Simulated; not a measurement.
# YVO₃: which moments are parallel?

YVO₃ in the orthorhombic space group Pnma. Collinear spins, PBEsol+U. Red arrows stand for moments up, blue ones for moments down; the arrows' direction in space is only a way to draw them. Other atoms are drawn small. Thin lines mark a cell that repeats in the calculation.

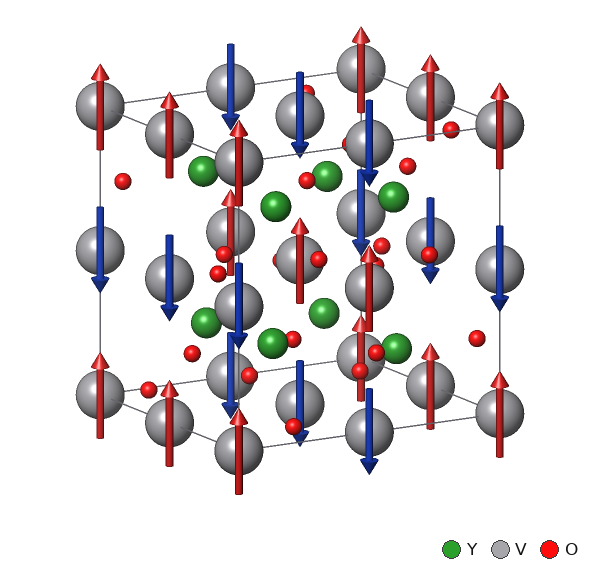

The V atoms carry 1.47 μB each, as the program attributes them to the atoms. Counted once each, as many moments point up as down, so the order is antiferromagnetic; the picture shows some atoms more than once. Seen from any one V atom, both V at 3.78 Å are antiparallel; of the 4 V at 3.84 Å, 2 are parallel and 2 antiparallel; both V at 5.28 Å are antiparallel. Whether this order is the lowest in energy takes runs of other orders to tell.

Measured cost: 15 s on 1 × NVIDIA GB200 (shared by up to 2 runs) with 32 threads of Arm Neoverse V2, shared host (SCF, PBEsol+U, spin-polarised, YVO3, 40 atoms, k-mesh 3×4×6, cutoff 420 eV).
